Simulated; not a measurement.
**CH₅B (triplet): one geometry, many settings at distance B1–H4 along a hydrogen transfer = 1.578 Å**

What do other methods and options give for CH₅B (triplet) at this geometry, and how long do they take?

Method: the settings change from run to run; program: unnamed code, Gaussian basis.

7 further runs of the same task are left out: 6 that didn't finish, 1 set aside as unsound or not needed.

### 1 The system

The geometry derives from fragments relaxed apart (PBE0/def2-TZVP) and kept rigid, so it is no stationary point. A hydrogen atom is moved between rigid fragments.

7 atoms, charge 0, spin multiplicity 3.

Atoms are counted from 1 here; the program's logs count them from 0.

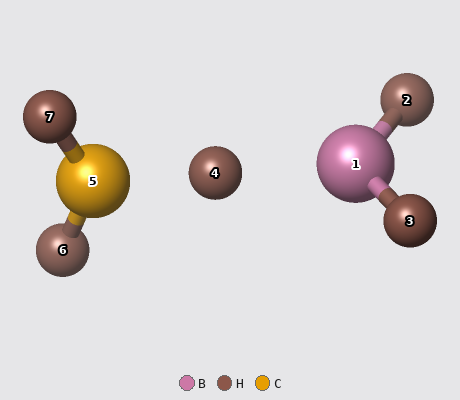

The geometry (boron pink, hydrogen brown, carbon amber); atoms are numbered from 1 in the order of the file.

### 2 MRCISD+Q(4,7)/6-31G

File in.yaml:

```yaml
crystal:
  periodic: [false, false, false]
  atoms:
    - {symbol: B, position_ang: [-1.532072, 0.000000, 0.000000]}
    - {symbol: H, position_ang: [-2.128805, 1.033571, 0.000000]}
    - {symbol: H, position_ang: [-2.128805, -1.033571, 0.000000]}
    - {symbol: H, position_ang: [0.045928, 0.000000, 0.000000]}
    - {symbol: C, position_ang: [1.423928, 0.000000, 0.000000]}
    - {symbol: H, position_ang: [1.838396, 0.000000, 0.996161]}
    - {symbol: H, position_ang: [1.838396, 0.000000, -0.996161]}
basis:
  gaussian: {orbitals: 6-31G}
magnetization: {spin_polarized: false, initial_magnetization: 2}
correlation: {method: fic_mrcisd_q, electrons: outside_noble_gas, active_space: {window: {electrons: 4, orbitals: 7}, states: [{multiplicity: 3, weights: [1, 0.5]}], root: 1}}
```

Command:

```sh
dft run in.yaml --threads 1 --pin off --events-out ev --progress --plain --max-ram 2393MiB
```

Standard output, cut to the lines that bear on the results:

```text
Functional definition: HF
  name "HF"
  cite "Fock, Z. Phys. 61, 126 (1930) doi:10.1007/BF01340294"
  parent pbe
[...]
651 factors; integrals over basis functions are off by at most 1.6e-7 eV
[...]
mean field -1774.97737655 eV, -65.2292154655 hartree, gradient 3.8e-6 eV, S^2 2.000000; 3 other end points of the search recorded, 0 dependent functions left out
reference -1774.97737655 eV, -65.2292154655 hartree; 9, 7 occupied and 19, 21 virtual orbitals, 651 factors
state -1775.96406874 eV, -65.2654757344 hartree
state -1774.51645762 eV, -65.2122770070 hartree
contracted CI cycle   1: correlation 0.00000000 eV, 0.0000000000 hartree, residual 1.41e1 eV
contracted CI cycle   2: correlation -3.31386351 eV, -0.1217822378 hartree, residual 2.42e0 eV
contracted CI cycle   3: correlation -3.42850548 eV, -0.1259952525 hartree, residual 5.49e-1 eV
contracted CI cycle   4: correlation -3.43444181 eV, -0.1262134087 hartree, residual 1.48e-1 eV
contracted CI cycle   5: correlation -3.43483374 eV, -0.1262278119 hartree, residual 5.08e-2 eV
contracted CI cycle   6: correlation -3.43488811 eV, -0.1262298097 hartree, residual 1.90e-2 eV
contracted CI cycle   7: correlation -3.43489567 eV, -0.1262300875 hartree, residual 6.41e-3 eV
contracted CI cycle   8: correlation -3.43489648 eV, -0.1262301172 hartree, residual 2.21e-3 eV
contracted CI cycle   9: correlation -3.43489656 eV, -0.1262301203 hartree, residual 6.07e-4 eV
[...]
contracted CI cycle   6: correlation -3.80974689 eV, -0.1400056160 hartree, residual 2.36e-2 eV
contracted CI cycle   7: correlation -3.80975827 eV, -0.1400060342 hartree, residual 8.47e-3 eV
contracted CI cycle   8: correlation -3.80975967 eV, -0.1400060855 hartree, residual 2.64e-3 eV
contracted CI cycle   9: correlation -3.80975981 eV, -0.1400060905 hartree, residual 8.09e-4 eV
state -1775.49100923 eV, -65.2480911180 hartree; corrected -1779.63393783 eV, -65.4003409360 hartree
contracted CI cycle   1: correlation 0.00000000 eV, 0.0000000000 hartree, residual 1.48e1 eV
contracted CI cycle   2: correlation -3.75548222 eV, -0.1380114262 hartree, residual 2.82e0 eV
contracted CI cycle   3: correlation -3.93814867 eV, -0.1447242943 hartree, residual 8.29e-1 eV
contracted CI cycle   4: correlation -3.95413329 eV, -0.1453117180 hartree, residual 2.62e-1 eV
contracted CI cycle   5: correlation -3.95560459 eV, -0.1453657874 hartree, residual 8.16e-2 eV
contracted CI cycle   6: correlation -3.95574730 eV, -0.1453710320 hartree, residual 2.46e-2 eV
contracted CI cycle   7: correlation -3.95576002 eV, -0.1453714996 hartree, residual 7.48e-3 eV
contracted CI cycle   8: correlation -3.95576128 eV, -0.1453715459 hartree, residual 2.70e-3 eV
contracted CI cycle   9: correlation -3.95576147 eV, -0.1453715527 hartree, residual 1.17e-3 eV
state -1774.12095584 eV, -65.1977425849 hartree; corrected -1778.43107936 eV, -65.3561367027 hartree
state -1775.96406874 eV, -65.2654757344 hartree; corrected -1779.63674471 eV, -65.4004440869 hartree
state -1774.51645762 eV, -65.2122770070 hartree; corrected -1778.45837552 eV, -65.3571398181 hartree
[...]
Total energy: -1778.45837552 eV, -65.3571398181 hartree
```

Wall time 5.5 s (1 thread of Arm Neoverse V2, shared host).

From the report: 128 determinants; active occupations (of the averaged states) 1.95, 1.00, 0.69, 0.33, 0.03, 0.00, 0.00.

### 3 BCCD on UHF/cc-pVDZ

in.yaml, as its differences from that of step 2:

```diff
@@ -11,4 +11,4 @@
 basis:
-  gaussian: {orbitals: 6-31G}
-magnetization: {spin_polarized: false, initial_magnetization: 2}
-correlation: {method: fic_mrcisd_q, electrons: outside_noble_gas, active_space: {window: {electrons: 4, orbitals: 7}, states: [{multiplicity: 3, weights: [1, 0.5]}], root: 1}}
+  gaussian: {orbitals: cc-pVDZ}
+magnetization: {spin_polarized: true, initial_magnetization: 2}
+correlation: {method: bccd, electrons: outside_noble_gas}
```

Same command.

Standard output, cut to the lines that bear on the results:

```text
Functional definition: HF
  name "HF"
  cite "Fock, Z. Phys. 61, 126 (1930) doi:10.1007/BF01340294"
  parent pbe
[...]
478 factors; integrals over basis functions are off by at most 1.2e-3 eV
[...]
mean field -1776.19839601 eV, -65.2740871030 hartree, gradient 2.0e-6 eV, S^2 2.055322; 2 other end points of the search recorded, 0 dependent functions left out
determinant -1776.19839601 eV, -65.2740871030 hartree, with singles and doubles -1782.89265119 eV, -65.5200964431 hartree
determinant -1774.72017411 eV, -65.2197634501 hartree, with singles and doubles -1781.64804134 eV, -65.4743578747 hartree
2 core orbitals not correlated: weight in the atoms' cores, before any rotation towards them, 1.000 or more for the frozen orbitals, at most 0.000 for the correlated occupied ones
reference -1776.19839601 eV, -65.2740871030 hartree; 7, 5 occupied and 44, 46 virtual orbitals, 478 factors
second order -5.46146987 eV of doubles, -0.00000000 eV of singles
cycle   1  -6.68906142 eV  change    5.2e-3 eV  update   3.5e-3
[...]
cycle   8  -6.68868342 eV  change    4.5e-6 eV  update   5.7e-6
Total energy: -1782.88707943 eV, -65.5198916848 hartree
```

It took 2.4 s on 1 thread of Arm Neoverse V2, shared host.

From the report: ⟨S²⟩ of the determinant 2.055 (pure triplet: 2.00); correlation -6.6887 eV; largest double amplitude 0.05.

### 4 HF/6-31G

in.yaml, as its differences from that of step 3:

```diff
@@ -11,4 +11,5 @@
 basis:
-  gaussian: {orbitals: cc-pVDZ}
+  gaussian: {orbitals: 6-31G}
 magnetization: {spin_polarized: true, initial_magnetization: 2}
-correlation: {method: bccd, electrons: outside_noble_gas}
+hamiltonian: {xc: hf}
+output: {orbitals: {seedname: orbitals}}
```

Launched as before.

Standard output:

```text
Functional definition: HF
  name "HF"
  cite "Fock, Z. Phys. 61, 126 (1930) doi:10.1007/BF01340294"
  parent pbe
  exchange = exact_x
  correlation = 0
413 factors; integrals over basis functions are off by at most 2.8e-4 eV
mean field evaluation 1: about -1773.9899 eV, gradient 1.1e1 eV
mean field evaluation 2: about -1773.9849 eV, gradient 1.1e1 eV
mean field evaluation 4: about -1775.3186 eV, gradient 2.1e0 eV
mean field evaluation 8: about -1775.3931 eV, gradient 2.9e-4 eV
mean field evaluation 16: about -1773.8591 eV, gradient 6.5e-1 eV
mean field -1775.39264173 eV, -65.2444761791 hartree, gradient 2.9e-5 eV, S^2 2.058963; 2 other end points of the search recorded, 0 dependent functions left out
reference -1775.39264173 eV, -65.2444761791 hartree; 9, 7 occupied and 19, 21 virtual orbitals, 413 factors
Total energy: -1775.39264173 eV, -65.2444761791 hartree
```

It took 0.18 s on 1 thread of Arm Neoverse V2, shared host.

From the report: ⟨S²⟩ of the determinant 2.059 (pure triplet: 2.00).

### 5 MP2 on ROHF/cc-pVDZ

in.yaml, as its differences from that of step 4:

```diff
@@ -11,5 +11,6 @@
 basis:
-  gaussian: {orbitals: 6-31G}
-magnetization: {spin_polarized: true, initial_magnetization: 2}
-hamiltonian: {xc: hf}
-output: {orbitals: {seedname: orbitals}}
+  gaussian: {orbitals: cc-pVDZ}
+magnetization: {spin_polarized: false, initial_magnetization: 2}
+correlation: {method: mp2, electrons: outside_noble_gas}
+scf: {lower_state_search: full}
+output: {forces: true}
```

The command is unchanged.

Standard output, cut to the lines that bear on the results:

```text
Functional definition: HF
  name "HF"
  cite "Fock, Z. Phys. 61, 126 (1930) doi:10.1007/BF01340294"
  parent pbe
[...]
478 factors; integrals over basis functions are off by at most 1.2e-3 eV
[...]
mean field -1775.77087600 eV, -65.2583760321 hartree, gradient 2.4e-6 eV, S^2 2.000000; 9 other end points of the search recorded, 0 dependent functions left out
[...]
2 core orbitals not correlated: weight in the atoms' cores, before any rotation towards them, 1.000 or more for the frozen orbitals, at most 0.000 for the correlated occupied ones
reference -1775.77087600 eV, -65.2583760321 hartree; 7, 5 occupied and 44, 46 virtual orbitals, 478 factors
second order -5.75951451 eV of doubles, -0.21002370 eV of singles
[...]
Total energy: -1781.74041420 eV, -65.4777525148 hartree
Atom 0 at    -1.532072     0.000000     0.000000 Å, force     0.450695    -0.000000     0.000000 eV/Å
Atom 1 at    -2.128805     1.033571     0.000000 Å, force     0.025615     0.376705     0.000000 eV/Å
Atom 2 at    -2.128805    -1.033571     0.000000 Å, force     0.025615    -0.376705    -0.000000 eV/Å
Atom 3 at     0.045928     0.000000     0.000000 Å, force     0.713912     0.000000    -0.000000 eV/Å
Atom 4 at     1.423928     0.000000     0.000000 Å, force    -2.700213    -0.000000    -0.000000 eV/Å
Atom 5 at     1.838396     0.000000     0.996161 Å, force     0.742188     0.000000     0.192443 eV/Å
Atom 6 at     1.838396     0.000000    -0.996161 Å, force     0.742188     0.000000    -0.192443 eV/Å
Dipole moment:    -0.038474     0.000000     0.000000 e Å
```

Run time: 1.1 s. Hardware: 1 thread of Arm Neoverse V2, shared host.

### 6 CCSD on UHF/cc-pVDZ

in.yaml, as its differences from that of step 5:

```diff
@@ -12,5 +12,4 @@
   gaussian: {orbitals: cc-pVDZ}
-magnetization: {spin_polarized: false, initial_magnetization: 2}
-correlation: {method: mp2, electrons: outside_noble_gas}
-scf: {lower_state_search: full}
-output: {forces: true}
+magnetization: {spin_polarized: true, initial_magnetization: 2}
+correlation: {method: ccsd, electrons: outside_noble_gas}
+scf: {omitted_lower_state_checks: [cluster_reference]}
```

Launched as before.

Standard output, cut to the lines that bear on the results:

```text
Functional definition: HF
  name "HF"
  cite "Fock, Z. Phys. 61, 126 (1930) doi:10.1007/BF01340294"
  parent pbe
[...]
478 factors; integrals over basis functions are off by at most 1.2e-3 eV
[...]
mean field -1776.19839601 eV, -65.2740871030 hartree, gradient 2.0e-6 eV, S^2 2.055322; 0 other end points of the search recorded, 0 dependent functions left out
2 core orbitals not correlated: weight in the atoms' cores, before any rotation towards them, 1.000 or more for the frozen orbitals, at most 0.000 for the correlated occupied ones
reference -1776.19839601 eV, -65.2740871030 hartree; 7, 5 occupied and 44, 46 virtual orbitals, 478 factors
second order -5.46146987 eV of doubles, -0.00000000 eV of singles
cycle   1  -6.33696756 eV  change   -8.8e-1 eV  update   6.5e-2
[...]
cycle  10  -6.69450656 eV  change    3.5e-6 eV  update   9.6e-6
Total energy: -1782.89290258 eV, -65.5201056815 hartree
Checks for a lower state left out: cluster_reference
```

It took 0.9 s on 1 thread of Arm Neoverse V2, shared host.

From the report: ⟨S²⟩ of the determinant 2.055 (pure triplet: 2.00); correlation -6.6945 eV; T1 0.014; largest double amplitude 0.05.

### 7 CCSD(T) on UHF/cc-pVDZ

in.yaml, as its differences from that of step 6:

```diff
@@ -13,3 +13,3 @@
 magnetization: {spin_polarized: true, initial_magnetization: 2}
-correlation: {method: ccsd, electrons: outside_noble_gas}
-scf: {omitted_lower_state_checks: [cluster_reference]}
+hamiltonian: {pseudopotentials: {relativity: scalar}}
+correlation: {method: ccsd_t, electrons: outside_noble_gas, diis_vectors: 1}
```

The command is unchanged.

Standard output, cut to the lines that bear on the results:

```text
Functional definition: HF
  name "HF"
  cite "Fock, Z. Phys. 61, 126 (1930) doi:10.1007/BF01340294"
  parent pbe
[...]
478 factors; integrals over basis functions are off by at most 1.2e-3 eV
[...]
mean field -1776.75611494 eV, -65.2945828957 hartree, gradient 2.0e-6 eV, S^2 2.055334; 2 other end points of the search recorded, 0 dependent functions left out
determinant -1776.75611494 eV, -65.2945828957 hartree, with singles and doubles -1783.45099477 eV, -65.5406151914 hartree
determinant -1775.27653433 eV, -65.2402093108 hartree, with singles and doubles -1782.20509942 eV, -65.4948293816 hartree
2 core orbitals not correlated: weight in the atoms' cores, before any rotation towards them, 1.000 or more for the frozen orbitals, at most 0.000 for the correlated occupied ones
reference -1776.75611494 eV, -65.2945828957 hartree; 7, 5 occupied and 44, 46 virtual orbitals, 478 factors
second order -5.46196111 eV of doubles, -0.00000000 eV of singles
cycle   1  -6.69496330 eV  change   -8.3e-5 eV  update   3.5e-4
[...]
cycle   7  -6.69512502 eV  change   -8.0e-6 eV  update   1.0e-5
perturbative correction -0.13777740 eV, -0.0050632262 hartree
Total energy: -1783.58901737 eV, -65.5456874282 hartree
Relativity: scalar
```

Wall time 2.4 s (1 thread of Arm Neoverse V2, shared host).

From the report: ⟨S²⟩ of the determinant 2.055 (pure triplet: 2.00); correlation -6.8329 eV; T1 0.014; largest double amplitude 0.05.

### 8 CCSD on ROHF/STO-3G

in.yaml, as its differences from that of step 7:

```diff
@@ -11,5 +11,4 @@
 basis:
-  gaussian: {orbitals: cc-pVDZ}
-magnetization: {spin_polarized: true, initial_magnetization: 2}
-hamiltonian: {pseudopotentials: {relativity: scalar}}
-correlation: {method: ccsd_t, electrons: outside_noble_gas, diis_vectors: 1}
+  gaussian: {orbitals: STO-3G}
+magnetization: {spin_polarized: false, initial_magnetization: 2}
+correlation: {method: ccsd, electrons: valence}
```

Launched as before.

Standard output, cut to the lines that bear on the results:

```text
Functional definition: HF
  name "HF"
  cite "Fock, Z. Phys. 61, 126 (1930) doi:10.1007/BF01340294"
  parent pbe
[...]
192 factors; integrals over basis functions are off by at most 3.4e-5 eV
[...]
mean field -1753.17839548 eV, -64.4281176870 hartree, gradient 2.5e-6 eV, S^2 2.000000; 1 other end points of the search recorded, 0 dependent functions left out
determinant -1753.17839548 eV, -64.4281176870 hartree, with singles and doubles -1756.52519130 eV, -64.5511101646 hartree
determinant -1751.22263480 eV, -64.3562448074 hartree, with singles and doubles -1754.63147939 eV, -64.4815175356 hartree
2 core orbitals not correlated: weight in the atoms' cores, before any rotation towards them, 1.000 or more for the frozen orbitals, at most 0.000 for the correlated occupied ones
reference -1753.17839548 eV, -64.4281176870 hartree; 7, 5 occupied and 6, 8 virtual orbitals, 192 factors
second order -2.02545782 eV of doubles, -0.23506016 eV of singles
cycle   1  -3.34697300 eV  change   -1.8e-4 eV  update   2.1e-4
[...]
cycle   6  -3.34720522 eV  change   -8.4e-6 eV  update   1.6e-6
Total energy: -1756.52560071 eV, -64.5511252102 hartree
```

It took 0.24 s on 1 thread of Arm Neoverse V2, shared host.

From the report: correlation -3.3472 eV; T1 0.026; largest double amplitude 0.08.

### 9 CCSDT on UHF/6-31G

in.yaml, as its differences from that of step 8:

```diff
@@ -11,4 +11,6 @@
 basis:
-  gaussian: {orbitals: STO-3G}
-magnetization: {spin_polarized: false, initial_magnetization: 2}
-correlation: {method: ccsd, electrons: valence}
+  gaussian: {orbitals: 6-31G}
+magnetization: {spin_polarized: true, initial_magnetization: 2}
+correlation: {method: ccsdt, electrons: all}
+scf: {omitted_lower_state_checks: [cluster_reference]}
+output: {forces: true}
```

The command is unchanged.

Standard output, cut to the lines that bear on the results:

```text
Functional definition: HF
  name "HF"
  cite "Fock, Z. Phys. 61, 126 (1930) doi:10.1007/BF01340294"
  parent pbe
[...]
651 factors; integrals over basis functions are off by at most 1.6e-7 eV
[...]
mean field -1775.39265496 eV, -65.2444766654 hartree, gradient 8.3e-6 eV, S^2 2.058962; 0 other end points of the search recorded, 0 dependent functions left out
reference -1775.39265496 eV, -65.2444766654 hartree; 9, 7 occupied and 19, 21 virtual orbitals, 651 factors
second order -3.28825843 eV of doubles, -0.00000000 eV of singles
cycle   1  -3.90343423 eV  change   -6.2e-1 eV  update   6.3e-2
[...]
cycle  15  -4.32014569 eV  change   -9.8e-7 eV  update   4.8e-7
[...]
Total energy: -1779.71280065 eV, -65.4032390914 hartree
Atom 0 at    -1.532072     0.000000     0.000000 Å, force     0.197513     0.000000    -0.000000 eV/Å
Atom 1 at    -2.128805     1.033571     0.000000 Å, force    -0.000736     0.379562     0.000000 eV/Å
Atom 2 at    -2.128805    -1.033571     0.000000 Å, force    -0.000736    -0.379562     0.000000 eV/Å
Atom 3 at     0.045928     0.000000     0.000000 Å, force     0.753809     0.000000    -0.000000 eV/Å
Atom 4 at     1.423928     0.000000     0.000000 Å, force    -2.381454    -0.000000     0.000000 eV/Å
Atom 5 at     1.838396     0.000000     0.996161 Å, force     0.715802     0.000000     0.136827 eV/Å
Atom 6 at     1.838396     0.000000    -0.996161 Å, force     0.715802    -0.000000    -0.136827 eV/Å
Dipole moment:    -0.026478    -0.000000     0.000000 e Å
Checks for a lower state left out: cluster_reference
```

Run time: 50 s. Hardware: 1 thread of Arm Neoverse V2, shared host; peak memory 0.93 GiB.

From the report: ⟨S²⟩ of the determinant 2.059 (pure triplet: 2.00); correlation -4.3201 eV; T1 0.011; largest double amplitude 0.06.

### 10 The runs in one table

Where basis and cores are those of an earlier UCCSDT(Q)/cc-pVDZ run (-1783.0654 eV), and the state is the same kind, the miss against it is given.

| level | correlated | functions | energy (eV) | from UCCSDT(Q) (meV) | time |
| --- | --- | --- | --- | --- | --- |
| MRCISD+Q(4,7)/6-31G (excited root 1 of an average) | outside noble gas | 28 | -1778.4584 |  | 5.5 s |
| BCCD on UHF/cc-pVDZ | outside noble gas | 53 | -1782.8871 | 178.3 | 2.4 s |
| HF/6-31G |  | 28 | -1775.3926 |  | 0.18 s |
| MP2 on ROHF/cc-pVDZ | outside noble gas | 53 | -1781.7404 | 1324.9 | 1.1 s |
| CCSD on UHF/cc-pVDZ | outside noble gas | 53 | -1782.8929 | 172.4 | 0.9 s |
| CCSD(T) on UHF/cc-pVDZ (relativity set) | outside noble gas | 53 | -1783.5890 |  | 2.4 s |
| CCSD on ROHF/STO-3G | valence | 15 | -1756.5256 |  | 0.24 s |
| CCSDT on UHF/6-31G | all | 28 | -1779.7128 |  | 50 s |

### 11 Summary of results

| quantity | value |
| --- | --- |
| runs | 8 |
| quickest | HF/6-31G, 0.18 s |
| slowest | CCSDT on UHF/6-31G, 50 s |

**Reading.** Total energies in different bases, with other cores or another treatment of relativity can't be set against each other. CCSDT on UHF/6-31G took 278 times as long as HF/6-31G; the jobs differ in more than the method. Among the correlated runs with a miss given, it spans +172 to +1325 meV.
